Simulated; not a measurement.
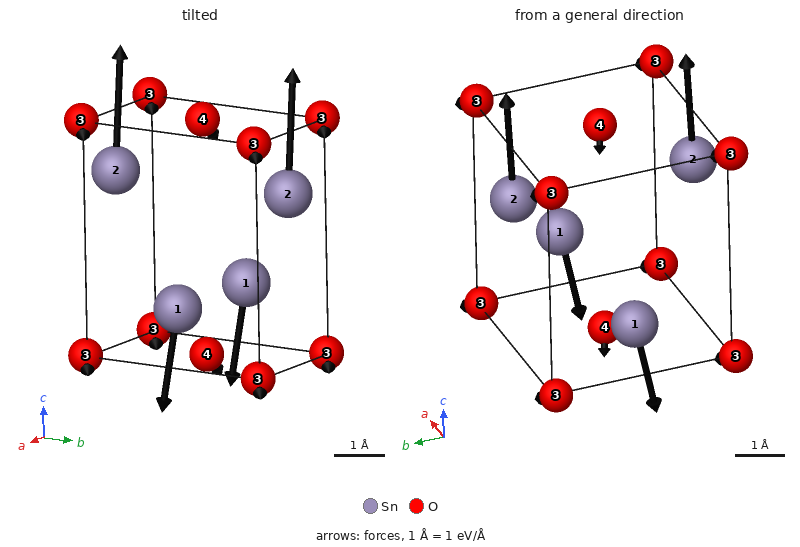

Spheres-only model, viewed slightly off an axis and from a general direction. The parallelepiped is the simulation cell. The arrows are the computed forces on the atoms.

System: SnO. Results below were computed with DFT PBEsol+D3(BJ), scalar-relativistic, plane waves, PAW; the settings were plane waves up to 420 eV, 12×12×10 k-mesh, Gaussian smearing of 0.15 eV, no spin polarisation.

**Judging by the arrows, is the geometry relaxed?**

No. The atoms still feel forces of up to about 2.1 eV/Å, far above a usual threshold of 0.01 to 0.03 eV/Å.

**Which atom feels the largest force?**

Sn2, about 2.1 eV/Å.

The model was built from a structure as deposited in the Crystallography Open Database. The cell was then strained or its atoms displaced on purpose. An electronic-structure calculation with the program was run on it.

The PBEsol+D3(BJ) single point behind this (4 atoms in its input) took 56 s on one thread of Intel Xeon 6975P-C (Granite Rapids), with a peak memory of 1.3 GiB. The host was shared, so the time is rough. The program was a development build.
